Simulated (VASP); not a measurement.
# A VASP study of Sr2NiWO6 (r2SCAN): structure first, properties next, part 3 of 7

Aim: relax Sr2NiWO6, then compute properties on the relaxed cell. The start is a cell from a database of measured crystal structures.

VASP 6.6.1, plane waves and PAW; the level of theory is named at each step.

Still holding for the runs below: The cell holds one magnetic atom, so no antiferromagnetic order fits into it. Experiment finds antiferromagnetic order in this phase (below 56 K, arxiv:2303.14370), so this ferromagnetic run describes another state. The valence top and the conduction bottom belong to opposite spins.

So far, gap on the k-mesh (eV): step 3 (relaxing cell and atoms (r2SCAN)) 2.18.

### Step 4. Single point with fields (r2SCAN)

Level of this step: r2SCAN, spin-polarised from a ferromagnetic start (one magnetic atom a cell); plane waves and PAW (Sr_sv, Ni, W, O) (VASP).

The relaxed cell gets a fresh self-consistent run, on a basis set for its own volume, to fix the density and to check the remaining stress.

Contents of INCAR:

```
SYSTEM = Sr2NiWO6
PREC = Accurate
ENCUT = 520
EDIFF = 1E-06
NELM = 100
ISMEAR = 0
SIGMA = 0.05
LREAL = .FALSE.
ALGO = Normal
METAGGA = R2SCAN
LASPH = .TRUE.
NBANDS = 52
ISPIN = 2
MAGMOM = 0 0 1 0 0 0 0 0 0 0
LMAXMIX = 4
LORBIT = 11
LWAVE = .FALSE.
LCHARG = .TRUE.
ISIF = 2
LELF = .TRUE.
LVHAR = .TRUE.
```

Contents of POSCAR:

```
Sr2NiWO6
1.0
   -2.7750362826      2.7750388521      3.9742880162
    2.7750362826     -2.7750388521      3.9742880162
    2.7750388521      2.7750362826     -3.9742880162
Sr Ni W O
2 1 1 6
Direct
    0.7500000000      0.2500000000      0.5000000000
    0.2500000000      0.7500000000      0.5000000000
    0.0000000000      0.0000000000      0.0000000000
    0.5000000000      0.5000000000      0.0000000000
    0.2241369928      0.2914338586      0.5155708514
    0.2914338586      0.7758630072      0.0672968658
    0.7758630072      0.7085661414      0.4844291486
    0.7085661414      0.2241369928      0.9327031342
    0.2580131857      0.2580131857      0.0000000000
    0.7419868143      0.7419868143      0.0000000000
```

Contents of KPOINTS:

```
Automatic mesh
0
Gamma
6 6 6
0 0 0
```

Potentials, in the order of the species: Sr_sv, Ni, W and O (PBE family, release 64).

On the command line:

```sh
> mpirun -np 8 vasp_std
```

The program printed:

```text
[banner, memory and clock lines left out]
running    8 mpi-ranks, on    1 nodes
 distrk:  each k-point on    8 cores,    1 groups
 distr:  one band on    1 cores,    8 groups

 POSCAR found type information on POSCAR SrNiW O
 POSCAR found :  4 types and      10 ions
 [... a notice as in an earlier step ...]

 [... a notice as in an earlier step ...]

 LDA part: xc-table for (None), standard interpolation
|                                                                             |
|           W    W    AA    RRRRR   N    N  II  N    N   GGGG   !!!           |
|           W    W   A  A   R    R  NN   N  II  NN   N  G    G  !!!           |
|           W    W  A    A  R    R  N N  N  II  N N  N  G       !!!           |
|           W WW W  AAAAAA  RRRRR   N  N N  II  N  N N  G  GGG   !            |
|           WW  WW  A    A  R   R   N   NN  II  N   NN  G    G                |
|           W    W  A    A  R    R  N    N  II  N    N   GGGG   !!!           |
|                                                                             |
|     The number of bands has been changed from the values supplied in        |
|     The orbitals not found in the WAVECAR file will be initialized with     |
|     random numbers, which is usually adequate. For correlated               |
|     calculations, however, you should redo the groundstate calculation.     |
|     I found NBANDS = 52. Now, NBANDS = 56.                                  |
|                                                                             |

 POSCAR, INCAR and KPOINTS ok, starting setup
 FFT: planning ... GRIDC
 FFT: planning ... GRID_SOFT
 FFT: planning ... GRID
 WAVECAR not read
 entering main loop
       N       E                     dE             d eps       ncg     rms          rms(c)
DAV:   1     0.548281817972E+03    0.54828E+03   -0.34907E+04  8064   0.134E+03
DAV:   2    -0.114151007294E+03   -0.66243E+03   -0.61181E+03  8712   0.376E+02
DAV:   3    -0.186560594582E+03   -0.72410E+02   -0.69815E+02 10200   0.129E+02
DAV:   4    -0.190312108166E+03   -0.37515E+01   -0.37026E+01 12840   0.239E+01
DAV:   5    -0.190410321923E+03   -0.98214E-01   -0.98078E-01 10952   0.351E+00    0.611E+01
DAV:   6    -0.156254884360E+03    0.34155E+02   -0.86164E+01 11272   0.598E+01    0.341E+01
DAV:   7    -0.155090210233E+03    0.11647E+01   -0.15950E+01  9992   0.652E+01    0.205E+01
DAV:   8    -0.155603315348E+03   -0.51311E+00   -0.34173E+00 11608   0.101E+01    0.131E+01
DAV:   9    -0.155614035885E+03   -0.10721E-01   -0.32201E-01 11688   0.522E+00    0.286E+00
DAV:  10    -0.155621744295E+03   -0.77084E-02   -0.90048E-02 11464   0.280E+00    0.100E+00
DAV:  11    -0.155623289299E+03   -0.15450E-02   -0.12174E-02 11904   0.125E+00    0.573E-01
DAV:  12    -0.155623434656E+03   -0.14536E-03   -0.26924E-03 10032   0.321E-01    0.285E-01
DAV:  13    -0.155623585680E+03   -0.15102E-03   -0.48319E-04 11008   0.211E-01    0.914E-02
DAV:  14    -0.155623602790E+03   -0.17110E-04   -0.98428E-05 10800   0.510E-02    0.403E-02
DAV:  15    -0.155623605883E+03   -0.30923E-05   -0.49060E-06 10080   0.212E-02    0.999E-03
DAV:  16    -0.155623604916E+03    0.96669E-06   -0.34660E-06  9344   0.224E-02
   1 F= -.15562360E+03 E0= -.15562360E+03  d E =-.136560E-23  mag=     2.0000
```

Run time: 5.1 min. Hardware: 8 MPI ranks of Intel Xeon Platinum 8259CL at 2.50GHz (Skylake/Cascade Lake), shared host; peak memory 1.9 GiB; 40 min of CPU time.

Parts of OUTCAR (step 4):

```text
  LATTYP: Found a body centered tetragonal cell.
 ALAT       =     5.5500751347
 C/A-ratio  =     1.4321564735

The static configuration has the point symmetry C_4h.

 Found     36 irreducible k-points:

   k-points           NKPTS =     36   k-points in BZ     NKDIM =     36   number of bands    NBANDS=     56

   ENCUT  =  520.0 eV  38.22 Ry    6.18 a.u.  10.39 10.39 10.39*2*pi/ulx,y,z

   NELECT =      72.0000    total number of electrons

 E-fermi :   4.0841

 spin component 1
 k-point     1 :       0.0000    0.0000    0.0000
  band No.  band energies     occupation
    ...
     33       2.2841      1.00000
     34       2.2841      1.00000
     35       2.6729      1.00000
     36       2.7728      1.00000
     37       2.7729      1.00000
     38       6.5374      0.00000
     39       6.5374      0.00000
     40       6.6471      0.00000
     41       8.9153      0.00000
     42       9.3605      0.00000
    ...

 k-point     2 :       0.1667    0.0000   -0.0000
  band No.  band energies     occupation
    ...
     33       2.4223      1.00000
     34       2.6208      1.00000
     35       2.6693      1.00000
     36       2.8711      1.00000
     37       2.9552      1.00000
     38       6.5534      0.00000
     39       6.5836      0.00000
     40       6.6758      0.00000
     41       9.2371      0.00000
     42       9.7181      0.00000
    ...

 k-point     3 :       0.3333    0.0000   -0.0000
  band No.  band energies     occupation
    ...
     33       2.4346      1.00000
     34       2.4893      1.00000
     35       2.5284      1.00000
     36       3.4671      1.00000
     37       3.4846      1.00000
     38       6.5447      0.00000
     39       6.6184      0.00000
     40       6.7376      0.00000
     41      10.0560      0.00000
     42      10.4796      0.00000
    ...

 k-point     4 :       0.5000    0.0000    0.0000
  band No.  band energies     occupation
    ...
     33       2.4012      1.00000
     34       2.5086      1.00000
     35       2.5977      1.00000
     36       3.6953      1.00000
     37       3.7422      1.00000
     38       6.5226      0.00000
     39       6.6176      0.00000
     40       6.7662      0.00000
     41      10.8751      0.00000
     42      10.8842      0.00000
    ...

  Total       -0.0163012     -0.0163012     -0.0728171     -0.0000037      0.0000000      0.0000000
  in kB       -0.2133406     -0.2133406     -0.9529865     -0.0000488      0.0000000      0.0000000
  external PRESSURE =      -0.4598892 kB  Pullay stress =       0.0000000 kB

 POSITION                                       TOTAL-FORCE (eV/Angst)
 -----------------------------------------------------------------------------------
      0.00000      2.77504      1.98714         0.000000      0.000000      0.000000
      2.77504     -0.00000      1.98714         0.000000      0.000000      0.000000
      0.00000      0.00000      0.00000         0.000000      0.000000      0.000000
      0.00000      0.00000      3.97429         0.000000      0.000000      0.000000
      1.61748      1.24398      0.00000         0.003411      0.001562     -0.000000
      1.53106     -1.15756      3.97429        -0.001562      0.003411     -0.000000
      1.15756      1.53106      3.97429        -0.003411     -0.001562      0.000000
      1.24398      3.93259      0.00000         0.001562     -0.003411     -0.000000
      0.00000      0.00000      2.05084         0.000000      0.000000      0.000417
      0.00000      0.00000      5.89774         0.000000      0.000000     -0.000417
 -----------------------------------------------------------------------------------
    total drift:                                0.000000      0.000000      0.000000

  FREE ENERGIE OF THE ION-ELECTRON SYSTEM (eV)
  ---------------------------------------------------
  free  energy   TOTEN  =      -155.6236049159 eV

  energy  without entropy=     -155.6236049159  energy(sigma->0) =     -155.62360492

 total charge
# of ion       s       p       d       tot
------------------------------------------
    1        1.997   5.882   0.185   8.065
    2        1.997   5.882   0.185   8.065
    3        0.333   0.452   8.135   8.919
    4        0.720   1.165   4.111   5.997
    5        1.566   3.515   0.000   5.081
    6        1.566   3.515   0.000   5.081
    7        1.566   3.515   0.000   5.081
    8        1.566   3.515   0.000   5.081
    9        1.565   3.509   0.000   5.074
   10        1.565   3.509   0.000   5.074
--------------------------------------------------
tot         14.442  34.459  12.617  61.518

[... 4 parts as in an earlier step ...]

[... 11 further parts left out ...]
```

With spin, VASP writes an ELF for each channel.

Numbers from this step:

* electronic steps: 16
* bands: 56
* free energy (TOTEN): -155.6236 eV
* Fermi energy: 4.084 eV
* pressure: -0.04599 GPa
* least direct gap on the k-mesh: 2.318 eV

Valence electrons inside each PAW sphere by angular momentum. Sphere charges, by row:

| atom | s (e) | p (e) | d (e) | tot (e) |
| --- | --- | --- | --- | --- |
| Sr1 | 1.997 | 5.882 | 0.185 | 8.065 |
| Sr2 | 1.997 | 5.882 | 0.185 | 8.065 |
| Ni3 | 0.333 | 0.452 | 8.135 | 8.919 |
| W4 | 0.72 | 1.165 | 4.111 | 5.997 |
| O5 | 1.566 | 3.515 | 0 | 5.081 |
| O6 | 1.566 | 3.515 | 0 | 5.081 |
| O7 | 1.566 | 3.515 | 0 | 5.081 |
| O8 | 1.566 | 3.515 | 0 | 5.081 |
| O9 | 1.565 | 3.509 | 0 | 5.074 |
| O10 | 1.565 | 3.509 | 0 | 5.074 |

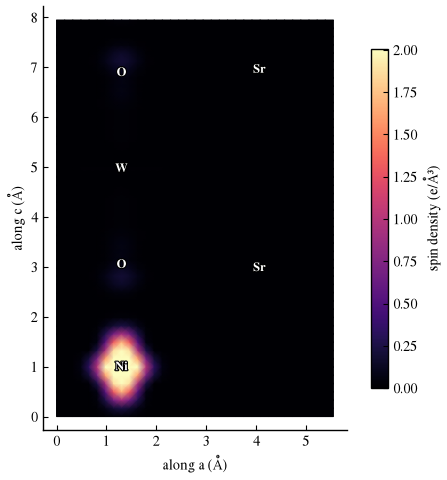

Spin density in the ac plane of the conventional cell at fractional y = 0.000, with atoms of Sr and Ni and W and O within 0.2 Å of it. The map starts off the cell's origin, so that atoms lie inside it.

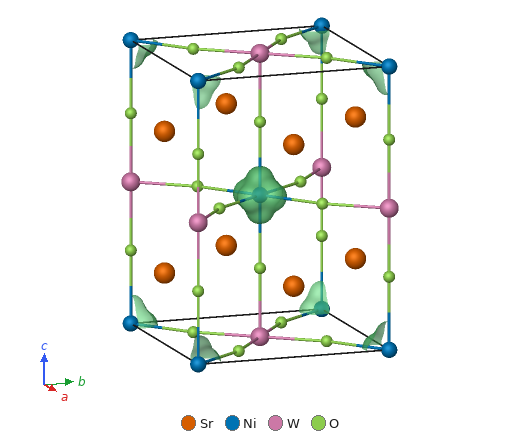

Surface of spin density = 0.33 e/Å³, which holds about 70 % of the integral of its size.

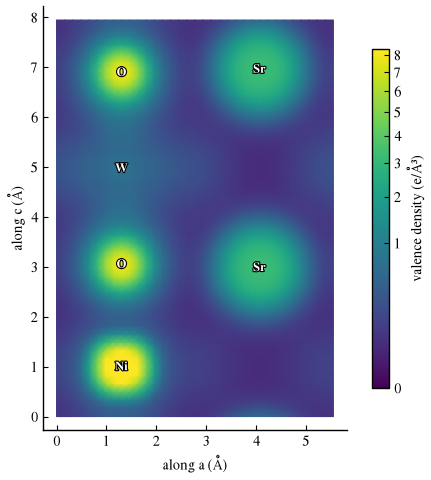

Valence density in the ac plane of the conventional cell at fractional y = 0.000, with atoms of Sr and Ni and W and O within 0.2 Å of it. It is the smooth field of the valence electrons, not physical close to the nuclei. The map starts off the cell's origin, so that atoms lie inside it. The colour scale is stretched toward low values.

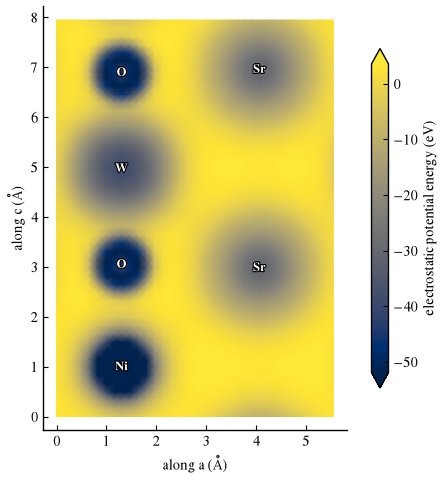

Electrostatic potential energy in the ac plane of the conventional cell at fractional y = 0.000, with atoms of Sr and Ni and W and O within 0.2 Å of it. With pseudopotentials it is smooth inside the atoms' cores, unlike the true potential. The map starts off the cell's origin, so that atoms lie inside it.

In this run the pressure is -0.05 GPa, small enough to go on.

(Part 3 of 7 ends here.)

[Lines on the potential files, build, host, timing and source positions are cut from VASP's logs without a mark.]

[Logs are printed without paths, hosts, clocks, repeated set-up lines and the standing remarks that a program may print on its own settings, such as how far it seeks lower states.]

[Hosts, paths, dates, database ids (printed as entryN), source tags and the programs' standing remarks are cut or masked in the printed files.]

[A measured line is paired with the nearest computed mode of its activity, which favours agreement.]

[In band tables of VASP the shares of atoms and orbitals are scaled to a sum of 1 inside the atoms' spheres.]
